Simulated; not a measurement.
# TaC (Fm-3m) at temperature and pressure

Wanted: expansion, heat capacity and stiffness of TaC along isobars.

Calculated with an electronic-structure code; DFT RPBE, scalar-relativistic, plane waves, PAW.

The database entry behind the starting cell differs from later determinations by our own check (0.1 to 0.3 % short, probably kX units), so it need not match the best structure at ambient conditions.

### Step 1. Starting point

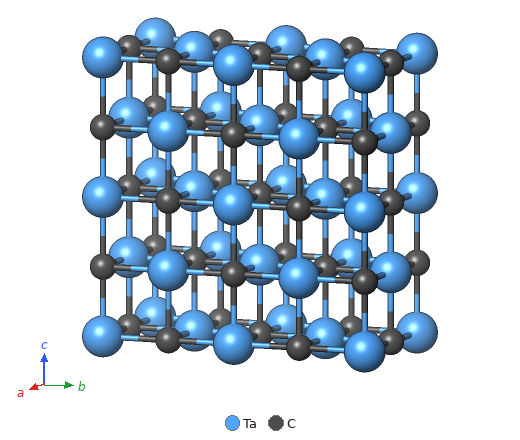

The cell as given, slightly off an axis (tantalum blue, carbon dark grey). 1×2×2 cells are drawn. This picture shows the conventional cell, with its axes. Some periodic images of atoms are drawn too.

### Step 2. A first coarse run

Before spending time, one coarse run tells the gap and the pressure of the starting cell.

Contents of input.yaml:

```yaml
crystal:
  lattice:
    - [0.0, 2.223, 2.223]
    - [2.223, 0.0, 2.223]
    - [2.223, 2.223, 0.0]
  atoms:
    - { symbol: Ta, position: [0.0, 0.0, 0.0] }
    - { symbol: C, position: [0.5, 0.5, 0.5] }
kpoints:
  mp_grid: { grid: [8, 8, 8] }
hamiltonian:
  xc: rpbe
scf:
  occupations: { method: gaussian, width: 0.1 }
output:
  forces: true
  stress: true
  eigenvalues: true
```

The run is started by

```sh
$ dft run input.yaml --threads 4 --pin off --max-ram 8192MiB --backend cpu --events-out ev --progress --plain --runs-dir out
```

Numbers of over 12 decimals in the logs are rounded to 6 here.

Log:

```text
Engine: dft, aarch64-unknown-linux-gnu
Pseudopotentials: kind: paw
Pseudopotential: Ta, paw, valence charge 13, recommended cutoff 420 eV (normal), Ta.paw
Pseudopotential: C, paw, valence charge 4, recommended cutoff 420 eV (normal), C.paw
Functional definition: RPBE
  parameter kappa = 0.804
  parameter beta = 0.066725
  exchange = rpbe_x(kappa = kappa, mu = beta*pi^2/3)
  correlation = pbe_c(beta = beta)
Crystal: 2 atoms, lattice volume = 21.971 Å³
Basis set: ecut = 420 eV, 411 PW (Γ), exchange–correlation on 48×48×48 points (8 copies of the dense FFT grid, shifted against one another)
Bands: 13, of which v1, the nominal top of the filled ones, is band 9 counted from 1 (8 counted from 0)
Symmetry: 48 space group operations
Space group: Fm-3m (ITA 225), of the structure as read, at distance tolerance 2.8e-5 Å
k-points: 29 of 512
Non-local potential: Ta, projectors of the file, l = 0: 3, l = 1: 2, l = 2: 2, l = 3: 1
Non-local potential: C, projectors of the file, l = 0: 2, l = 1: 2, l = 2: 1
PAW form: soft (Blöchl's): semilocal exchange-correlation on the pseudo side does not see the compensation charge
PAW frozen core: Ta, regenerated for the run's functional, and the local potential with it (the file was generated under x = pbe(κ = 0.804, μ = 0.219515), c = pbe(β = 0.066725))
PAW frozen core: C, regenerated for the run's functional, and the local potential with it (the file was generated under x = pbe(κ = 0.804, μ = 0.219515), c = pbe(β = 0.066725))
PAW one-centre angular grid: Ta, 590 points (default); XC on 64 Gauss nodes
PAW one-centre angular grid: C, 110 points (default); XC on 64 Gauss nodes
Initial density: superposition of atomic densities (neutral atoms: chi_scale 0, normalization atom), corrected by the library's trained network
Initial wavefunctions: pseudopotential atomic-orbital guess
Functional: x = rpbe, c = pbe(β = 0.066725)
SCF iter   1: F=—  HF=-10198.142475 eV  |F-HF|=—  |Δ(HF+E_count)|=         —  Δρ=2.76e-3  dr2=6.50e-4  ethr=1.77e-3  ⟨swp⟩=5.5  Hψ=1979  notcnv=0
preconditioner: auto → none  [insulator: Δε(μ)=0.367 eV  Ē_g=10.427 eV  σ=0.100 eV  W_gap=0.80  n_scr=8 (ndim 8)  ℏωp=23.8 eV  f_vac=0.000  D(μ)=1.01/eV (n_scr^D=14)  ε∞_Penn≈6.2]
SCF iter   2: F=—  HF=-10198.142621 eV  |F-HF|=—  |Δ(HF+E_count)|=   1.45e-4  Δρ=1.44e-3  dr2=2.04e-4  ethr=3.82e-6  ⟨swp⟩=2.2  Hψ=778  notcnv=0
SCF iter   3: F=—  HF=-10198.142682 eV  |F-HF|=—  |Δ(HF+E_count)|=   6.13e-5  Δρ=2.03e-4  dr2=5.77e-6  ethr=1.20e-6  ⟨swp⟩=2.1  Hψ=498  notcnv=0
SCF iter   4: F=—  HF=-10198.142684 eV  |F-HF|=—  |Δ(HF+E_count)|=   2.23e-6  Δρ=6.39e-5  dr2=3.27e-7  ethr=3.40e-8  ⟨swp⟩=2.2  Hψ=595  notcnv=0
iter 5 did not close the SCF: its close was put off for the readings that it lacked (scf_convergence_deferred on its scf_iter line)
SCF iter   5: F=-10198.142684 eV  HF=-10198.142684 eV  |F-HF|=1.26e-9  |Δ(HF+E_count)|=   9.91e-8  Δρ=4.99e-6  dr2=1.87e-9  ethr=1.92e-9  ⟨swp⟩=2.5  Hψ=609  notcnv=0
SCF iter   6: F=-10198.142684 eV  HF=-10198.142684 eV  |F-HF|=9.09e-12  |Δ(HF+E_count)|=   1.62e-9  Δρ=8.56e-7  dr2=5.91e-11  ethr=1.10e-11  ⟨swp⟩=2.2  Hψ=1239  notcnv=0
SCF 1 converged in 6 iterations: F = -10198.142684 eV  dr2 = 5.91e-11
  greatest PAW one-centre occupation: 0.999 electrons in one spin orbital (limit 2), on the Ta atom at site 0 (counted from 0), in its partial waves of l = 0
SCF converged after 6 iterations
Free energy (F): -10198.142684 eV
Harris-Foulkes:  -10198.142684 eV  (|F-HF|=9.09e-12)
Internal energy: -10198.137590 eV  (E = F + TS)
E sigma→0 (E₀):  -10198.140137 eV
Entropy (-TS):   -0.005095 eV (-2.547 meV/atom)
Fermi energy:    20.472881 eV
--- Per-component energies (eV) ---
  E_band       = -60.757466
  E_kinetic    = 457.755829
  E_local      = -547.189824  (includes V_loc(G=0)·N_el)
  E_nonlocal   = 39.648897
  E_hartree    = 186.965130
  E_xc         = -268.791830
  E_vxc        = -266.105681  (∫ρ·V_xc dr)
  E_paw        = -8509.385266  (= ΣΔE_a)
  E_vpaw       = -118.797239  (= ΣTr[D̂ρ^β])
  E_aug_tail   = 0.000142  (compensation charges beyond the density's cutoff)
  E_ewald      = -1557.098026
  E_core_change = -0.042641  (= ΣΔE_core)
  E_smearing   = -0.005095  (= −TS)
  E_closure    = 0.000000  (closes the sum)
  Σ components = -10198.142684   (vs F -10198.142684, Δ=0.00e0)
--- Forces (eV/Å), atoms counted from 1 ---
  atom   1  Ta    -0.00000000     0.00000000     0.00000000
  atom   2  C      0.00000000    -0.00000000    -0.00000000
  max |Σ_I F_I| component: 3.88e-30 eV/Å
--- Stress (GPa, compression-positive) ---
       11.082298       0.000000      -0.000000
       -0.000000      11.082298      -0.000000
       -0.000000      -0.000000      11.082298
  P = ⅓ Tr σ = 11.0823 GPa (110.823 kbar)
--- Band table (eV; the first three rows and the last of 29) ---
  k-point 0: bands = [... 5 lower, 18.9309, 18.9309, 18.9309, 19.7670, 19.7670, 19.7670, 20.9345, 20.9345]
  k-point 1: bands = [... 5 lower, 17.2728, 17.7819, 17.7819, 19.6000, 19.6000, 20.5641, 23.1218, 23.1218]
  k-point 2: bands = [... 5 lower, 14.9912, 16.1328, 16.1328, 20.7107, 20.7107, 21.2949, 26.0856, 26.0856]
  k-point 28: bands = [... 5 lower, 14.9384, 15.2282, 15.2282, 21.8960, 21.8960, 24.4368, 25.3090, 26.7030]
```

Run time: 0.38 s. Hardware: 4 threads of Arm Neoverse V2, shared host; peak memory 0.27 GiB; 0.86 s of CPU time.

Reading the cycles: dr2 is the Hartree energy of the density residual (eV), the measure of convergence; HF is the Harris–Foulkes estimate of the energy, which meets the free energy F at convergence.

Numbers from this step:

```
pressure          : 11.08 GPa
volume per atom   : 10.99 Å³
gap on the k-mesh : 0 eV
```

The start is under 11 GPa at this level and looks like a metal on this mesh.

### Step 3. A loose first relaxation

The start is far from rest, so a relaxation with loose thresholds first brings it near the minimum.

Changes to input.yaml since step 2:

```diff
@@ -18 +18,6 @@
   eigenvalues: true
+relax:
+  adjacent_minimum: "off"
+  f_tol: 0.05
+  max_steps: 80
+  cell: { stress_tol: 0.5 }
```

Log:

```text
[...]
Crystal: 2 atoms, lattice volume = 21.971 Å³
Basis set: ecut = 420 eV, 411 PW (Γ), exchange–correlation on 48×48×48 points (8 copies of the dense FFT grid, shifted against one another)
Bands: 13, of which v1, the nominal top of the filled ones, is band 9 counted from 1 (8 counted from 0)
Symmetry: 48 space group operations
[...]
k-points: 29 of 512
[...]
SCF iter   1: F=—  HF=-10198.142475 eV  |F-HF|=—  |Δ(HF+E_count)|=         —  Δρ=2.76e-3  dr2=6.50e-4  ethr=1.77e-3  ⟨swp⟩=5.5  Hψ=1979  notcnv=0
[...]
SCF iter   6: F=-10198.142684 eV  HF=-10198.142684 eV  |F-HF|=9.09e-12  |Δ(HF+E_count)|=   1.62e-9  Δρ=8.56e-7  dr2=5.91e-11  ethr=1.10e-11  ⟨swp⟩=2.2  Hψ=1239  notcnv=0
SCF 1 converged in 6 iterations: F = -10198.142684 eV  dr2 = 5.91e-11
[...]
relax step   1: F+E_penalty+E_count = -10198.14268417 eV  Δ(F+E_penalty+E_count) = +0.000e0 eV  max|allowed force component| = 6.212e-30 eV/Å  Δτ_max = 0.0000 Å  P = +11.082 GPa  Ω = 21.971 Å³  (6 SCF iters, dr2 threshold 1.00e-7 eV, accepted)
Crystal: 2 atoms, lattice volume = 23.110 Å³
Basis set: ecut = 420 eV, 459 PW (Γ), exchange–correlation on 48×48×48 points (8 copies of the dense FFT grid, shifted against one another)
[...]
iter 1 solved again at ethr=1.49e-4 eV; its pass at ethr=3.10e-3 eV (dr2=2.53e-2 eV) is discarded
[...]
SCF iter   6: F=-10198.158477 eV  HF=-10198.158477 eV  |F-HF|=3.51e-10  |Δ(HF+E_count)|=   4.39e-9  Δρ=1.37e-6  dr2=4.63e-10  ethr=5.26e-11  ⟨swp⟩=1.9  Hψ=1192  notcnv=0
SCF 2 converged in 6 iterations: F = -10198.158477 eV  dr2 = 4.63e-10
relax step   2: F+E_penalty+E_count = -10198.15847652 eV  Δ(F+E_penalty+E_count) = -1.579e-2 eV  max|allowed force component| = 2.227e-30 eV/Å  Δτ_max = 0.0000 Å  P = -5.370 GPa  Ω = 23.110 Å³  energy of the carried Pulay correction = -1.983e-3 eV  (6 SCF iters, dr2 threshold 2.00e-7 eV, accepted)
Crystal: 2 atoms, lattice volume = 22.725 Å³
[...]
SCF iter   6: F=-10198.166008 eV  HF=-10198.166008 eV  |F-HF|=1.98e-10  |Δ(HF+E_count)|=  1.46e-10  Δρ=1.13e-6  dr2=2.83e-10  ethr=2.73e-11  ⟨swp⟩=1.4  Hψ=1016  notcnv=0
SCF 3 converged in 6 iterations: F = -10198.166008 eV  dr2 = 2.83e-10
relax step   3: F+E_penalty+E_count = -10198.16600761 eV  Δ(F+E_penalty+E_count) = -7.531e-3 eV  max|allowed force component| = 2.334e-30 eV/Å  Δτ_max = 0.0000 Å  P = -0.285 GPa  Ω = 22.725 Å³  energy of the carried Pulay correction = -1.325e-3 eV  (6 SCF iters, dr2 threshold 2.00e-7 eV, accepted)
[...]
SCF iter   6: F=-10198.167589 eV  HF=-10198.167589 eV  |F-HF|=1.82e-12  |Δ(HF+E_count)|=  7.28e-12  Δρ=6.42e-9  dr2=5.15e-15  ethr=1.00e-12  ⟨swp⟩=1.3  Hψ=881  notcnv=0
SCF 4 converged in 6 iterations: F = -10198.167589 eV  dr2 = 5.15e-15
relax step   4: F+E_penalty+E_count = -10198.16758947 eV  Δ(F+E_penalty+E_count) = -1.582e-3 eV  max|allowed force component| = 2.498e-30 eV/Å  Δτ_max = 0.0000 Å  P = -0.207 GPa  Ω = 22.725 Å³  stress off target by 2.07e-1 GPa  SCF on the basis re-selected at this cell (its energy is not comparable with the rows above)  (6 SCF iters)
basis re-selected at this cell: Δ(F+E_penalty+E_count) = -1.582e-3 eV, ΔP = +0.078 GPa vs the last step (what re-selecting the basis moved, of the pressure what is left beyond the Pulay correction that the steps carried, after the strain that the cell walked since its last selection, with what the two solves' SCF thresholds leave and, on support functions, any second-order correction that the steps lacked; it is no m [...]
SCF converged after 6 iterations
Free energy (F): -10198.167589 eV
[...]
Internal energy: -10198.162524 eV  (E = F + TS)
E sigma→0 (E₀):  -10198.165057 eV
Entropy (-TS):   -0.005066 eV (-2.533 meV/atom)
Fermi energy:    19.736132 eV
[...]
--- Stress (GPa, compression-positive) ---
       -0.206836      -0.000000      -0.000000
       -0.000000      -0.206836       0.000000
       -0.000000       0.000000      -0.206836
  P = ⅓ Tr σ = -0.2068 GPa (-2.068 kbar)
--- Band table (eV; the first three rows and the last of 29) ---
  k-point 0: bands = [... 5 lower, 18.2674, 18.2674, 18.2674, 19.0623, 19.0623, 19.0623, 20.1720, 20.1720]
  k-point 1: bands = [... 5 lower, 16.6395, 17.1421, 17.1421, 18.9075, 18.9075, 19.8271, 22.2872, 22.2872]
  k-point 2: bands = [... 5 lower, 14.3896, 15.5467, 15.5467, 19.9695, 19.9695, 20.5257, 25.1377, 25.1377]
  k-point 28: bands = [... 5 lower, 14.3587, 14.6018, 14.6018, 21.1098, 21.1098, 23.4987, 24.3127, 25.6105]
--- Relaxed structure (3 steps of the walk, 3 accepted, 1 SCFs on fresh bases) ---
  F+E_penalty+E_count = -10198.16758947 eV   max|allowed force component| = 2.498e-30 eV/Å   (the final SCF, on the basis selected at the relaxed cell)
  cell:  # Å, volume = 22.7251 Å³
    - [0, 2.248151, 2.248151]
    - [2.248151, 0, 2.248151]
    - [2.248151, 2.248151, 0]
  atoms:
    - { symbol: Ta, position: [0, 0, 0] }
    - { symbol: C, position: [0.5, 0.5, 0.5] }
```

The job ended after 1.1 s (4 threads; peak memory 0.28 GiB; 3.1 s of CPU time).

The steps of the relaxation:

```csv
step,energy less that of the first step (eV),largest force component (eV/Å),pressure (GPa),volume (Å³)
1,0.0000,0.0000,11.08,21.97
2,-0.0158,0.0000,-5.37,23.11
3,-0.0233,0.0000,-0.29,22.73
4*,-0.0249,0.0000,-0.21,22.73
```

Relaxation steps marked * repeat the geometry before them on a plane-wave basis chosen anew for their cell, so energy and pressure can jump there.

Forces are held to the 48 operations that the run works with; a distortion that breaks them can't arise in this run.

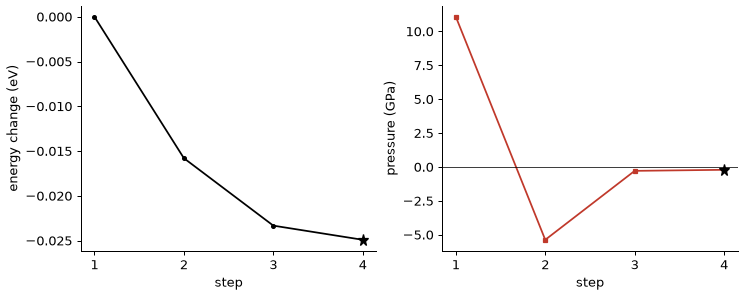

Energy and pressure along the relaxation. Stars mark steps on a basis chosen anew.

```csv
"conventional cell, symmetrised",before,after,change
a (Å),4.446,4.496,+1.1 %
b (Å),4.446,4.496,+1.1 %
c (Å),4.446,4.496,+1.1 %
volume (Å³/atom),10.99,11.36,+3.4 %
```

Final coordinates:

```cif
data_structure
_symmetry_space_group_name_H-M 'P 1'
_symmetry_Int_Tables_number 1
_cell_length_a 3.1794
_cell_length_b 3.1794
_cell_length_c 3.1794
_cell_angle_alpha 60.000
_cell_angle_beta 60.000
_cell_angle_gamma 60.000
_cell_volume 22.73
loop_
_atom_site_label
_atom_site_type_symbol
_atom_site_fract_x
_atom_site_fract_y
_atom_site_fract_z
_atom_site_occupancy
Ta1 Ta 0.00000 0.00000 0.00000 1
C2 C 0.50000 0.50000 0.50000 1
```

Numbers from this step:

* pressure: -0.2068 GPa
* volume per atom: 11.36 Å³

The relaxation ends with a pressure of -0.21 GPa.

### Step 4. Relaxation

The vibrations must be taken about the equilibrium of this functional, not about the starting cell, so the structure is relaxed.

Contents of input.yaml:

```yaml
crystal:
  lattice:
    - [0.0, 2.2481510237, 2.2481510237]
    - [2.2481510237, 0.0, 2.2481510237]
    - [2.2481510237, 2.2481510237, 0.0]
  atoms:
    - { symbol: Ta, position: [0.0, 0.0, 0.0] }
    - { symbol: C, position: [0.5, 0.5, 0.5] }
kpoints:
  mp_grid: { grid: [16, 16, 16] }
hamiltonian:
  xc: rpbe
scf:
  occupations: { method: gaussian, width: 0.1 }
output:
  forces: true
  stress: true
  eigenvalues: true
  write_density: true
  write_potential: true
  elf: true
  volumetric_format: npy
relax:
  adjacent_minimum: "off"
  f_tol: 0.005
  max_steps: 80
  cell: { stress_tol: 0.05 }
```

Log:

```text
[...]
Crystal: 2 atoms, lattice volume = 22.725 Å³
Basis set: ecut = 420 eV, 459 PW (Γ), exchange–correlation on 48×48×48 points (8 copies of the dense FFT grid, shifted against one another)
Bands: 13, of which v1, the nominal top of the filled ones, is band 9 counted from 1 (8 counted from 0)
Symmetry: 48 space group operations
[...]
k-points: 145 of 4096
[...]
SCF iter   1: F=—  HF=-10198.174486 eV  |F-HF|=—  |Δ(HF+E_count)|=         —  Δρ=2.83e-3  dr2=7.90e-4  ethr=1.77e-3  ⟨swp⟩=5.6  Hψ=9889  notcnv=0
[...]
SCF iter   6: F=-10198.174525 eV  HF=-10198.174525 eV  |F-HF|=4.55e-11  |Δ(HF+E_count)|=   1.63e-8  Δρ=1.35e-6  dr2=1.57e-10  ethr=4.24e-11  ⟨swp⟩=6.0  Hψ=9798  notcnv=0
SCF 1 converged in 6 iterations: F = -10198.174525 eV  dr2 = 1.57e-10
[...]
relax step   1: F+E_penalty+E_count = -10198.17452547 eV  Δ(F+E_penalty+E_count) = +0.000e0 eV  max|allowed force component| = 3.583e-30 eV/Å  Δτ_max = 0.0000 Å  P = -0.282 GPa  Ω = 22.725 Å³  (6 SCF iters, dr2 threshold 1.00e-7 eV, accepted)
Crystal: 2 atoms, lattice volume = 22.692 Å³
[...]
SCF iter   6: F=-10198.174591 eV  HF=-10198.174591 eV  |F-HF|=5.46e-12  |Δ(HF+E_count)|=  5.46e-12  Δρ=9.34e-8  dr2=1.93e-12  ethr=1.00e-12  ⟨swp⟩=4.7  Hψ=7714  notcnv=0
SCF 2 converged in 6 iterations: F = -10198.174591 eV  dr2 = 1.93e-12
relax step   2: F+E_penalty+E_count = -10198.17459073 eV  Δ(F+E_penalty+E_count) = -6.526e-5 eV  max|allowed force component| = 3.188e-30 eV/Å  Δτ_max = 0.0000 Å  P = +0.177 GPa  Ω = 22.692 Å³  energy of the carried Pulay correction = +5.439e-5 eV  (6 SCF iters, dr2 threshold 1.98e-7 eV, accepted)
Crystal: 2 atoms, lattice volume = 22.705 Å³
[...]
SCF iter   6: F=-10198.174577 eV  HF=-10198.174577 eV  |F-HF|=0.00e0  |Δ(HF+E_count)|=  3.64e-12  Δρ=3.68e-8  dr2=2.98e-13  ethr=1.00e-12  ⟨swp⟩=4.0  Hψ=7432  notcnv=0
SCF 3 converged in 6 iterations: F = -10198.174577 eV  dr2 = 2.98e-13
relax step   3: F+E_penalty+E_count = -10198.17457679 eV  Δ(F+E_penalty+E_count) = +1.394e-5 eV  max|allowed force component| = 1.446e-30 eV/Å  Δτ_max = 0.0000 Å  P = -0.000 GPa  Ω = 22.705 Å³  energy of the carried Pulay correction = +3.340e-5 eV  (6 SCF iters, accepted)
[...]
SCF iter   1: F=—  HF=-10198.174544 eV  |F-HF|=—  |Δ(HF+E_count)|=         —  Δρ=3.77e-6  dr2=9.26e-10  ethr=6.50e-8  ⟨swp⟩=3.2  Hψ=14904  notcnv=0
eigensolver tolerance schedule: the retry pair's looser diagonalisation over-reported the residual by 11940.99 of it (diagonalisation noise at 0.33 of the residual, at the tolerance the schedule requests for it); recorded, not acted on — ethr = c·dr2/N_el stays at c = 1.0e-1
SCF iter   2: F=—  HF=-10198.174542 eV  |F-HF|=—  |Δ(HF+E_count)|=   2.08e-6  Δρ=1.83e-6  dr2=1.37e-10  ethr=5.45e-12  ⟨swp⟩=3.2  Hψ=3669  notcnv=0
[...]
SCF iter   8: F=-10198.174542 eV  HF=-10198.174542 eV  |F-HF|=0.00e0  |Δ(HF+E_count)|=    0.00e0  Δρ=2.16e-10  dr2=1.32e-17  ethr=1.00e-12  ⟨swp⟩=1.8  Hψ=4592  notcnv=0
SCF 4 converged in 8 iterations: F = -10198.174542 eV  dr2 = 1.32e-17
relax step   4: F+E_penalty+E_count = -10198.17454155 eV  Δ(F+E_penalty+E_count) = +3.524e-5 eV  max|allowed force component| = 1.545e-30 eV/Å  Δτ_max = 0.0000 Å  P = -0.002 GPa  Ω = 22.705 Å³  stress off target by 2.06e-3 GPa  SCF on the basis re-selected at this cell (its energy is not comparable with the rows above)  (8 SCF iters)
basis re-selected at this cell: Δ(F+E_penalty+E_count) = +3.524e-5 eV, ΔP = -0.002 GPa vs the last step (what re-selecting the basis moved, of the pressure what is left beyond the Pulay correction that the steps carried, after the strain that the cell walked since its last selection, with what the two solves' SCF thresholds leave and, on support functions, any second-order correction that the steps lacked; it is no m [...]
SCF converged after 8 iterations
Free energy (F): -10198.174542 eV
[...]
Internal energy: -10198.172881 eV  (E = F + TS)
E sigma→0 (E₀):  -10198.173711 eV
Entropy (-TS):   -0.001661 eV (-0.830 meV/atom)
Fermi energy:    19.547174 eV
[...]
--- Stress (GPa, compression-positive) ---
       -0.002056      -0.000000      -0.000000
       -0.000000      -0.002056       0.000000
       -0.000000       0.000000      -0.002056
  P = ⅓ Tr σ = -0.0021 GPa (-0.021 kbar)
--- Band table (eV; the first three rows and the last of 145) ---
  k-point 0: bands = [... 5 lower, 18.2869, 18.2869, 18.2869, 19.0772, 19.0772, 19.0772, 20.1949, 20.1949]
  k-point 1: bands = [... 5 lower, 17.6824, 18.0178, 18.0178, 18.7488, 18.7488, 19.4424, 21.0048, 21.0048]
  k-point 2: bands = [... 5 lower, 16.6557, 17.1582, 17.1582, 18.9275, 18.9275, 19.8458, 22.3095, 22.3095]
  k-point 144: bands = [... 5 lower, 14.3727, 14.6178, 14.6178, 21.1308, 21.1308, 23.5272, 24.3414, 25.6416]
--- Relaxed structure (3 steps of the walk, 3 accepted, 1 SCFs on fresh bases) ---
[...]
cell:  # Å, volume = 22.7048 Å³
    - [0, 2.247480, 2.247480]
    - [2.247480, 0, 2.247480]
    - [2.247480, 2.247480, 0]
  atoms:
    - { symbol: Ta, position: [0, 0, 0] }
    - { symbol: C, position: [0.5, 0.5, 0.5] }
```

The job ended after 3.1 s (4 threads; peak memory 0.35 GiB; 11 s of CPU time).

Little changed from the start: no atom moved by 0.005 Å and no cell edge by 0.1 %.

This step gave:

```
pressure        : -0.002056 GPa
volume per atom : 11.35 Å³
```

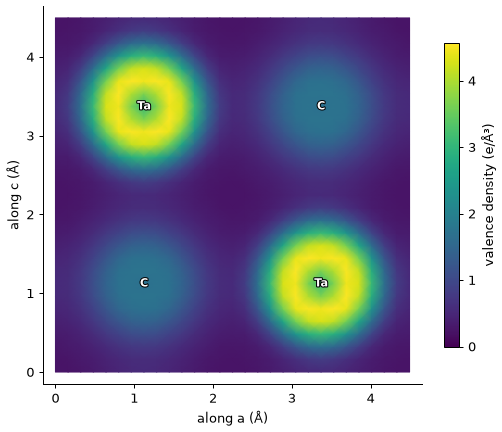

Valence density in the ac plane of the conventional cell at fractional y = 0.000, with atoms of Ta and C within 0.2 Å of it. It is the smooth field of the valence electrons, not physical close to the nuclei. The map starts off the cell's origin, so that atoms lie inside it.

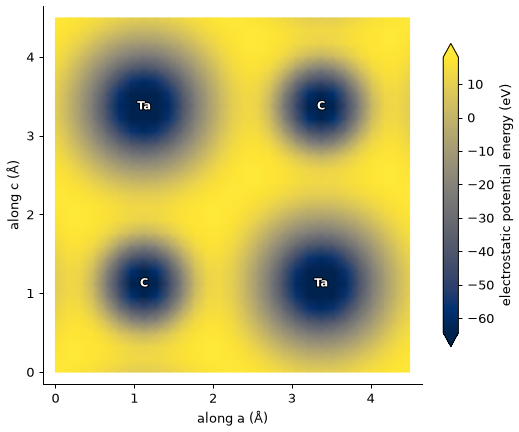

Electrostatic potential energy in the ac plane of the conventional cell at fractional y = 0.000, with atoms of Ta and C within 0.2 Å of it. With pseudopotentials it is smooth inside the atoms' cores, unlike the true potential. The map starts off the cell's origin, so that atoms lie inside it.

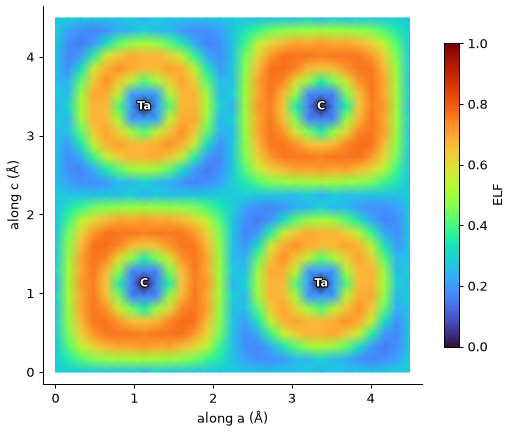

ELF in the ac plane of the conventional cell at fractional y = 0.000, with atoms of Ta and C within 0.2 Å of it. It is the smooth field of the valence electrons, not physical close to the nuclei. The map starts off the cell's origin, so that atoms lie inside it.

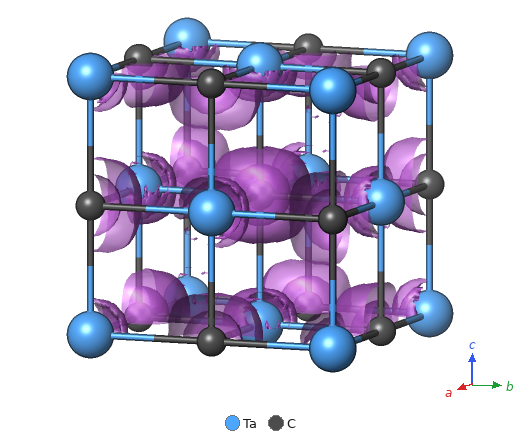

Surface of ELF = 0.7.

(Continued in part 2 of 3.)

[Logs are printed without paths, hosts, clocks, repeated set-up lines and the standing remarks that a program may print on its own settings, such as how far it seeks lower states.]

[Hosts, paths, dates, database ids (printed as entryN), source tags and the programs' standing remarks are cut or masked in the printed files.]

[A step with changed settings may run another functional than the one named; its input shows which.]
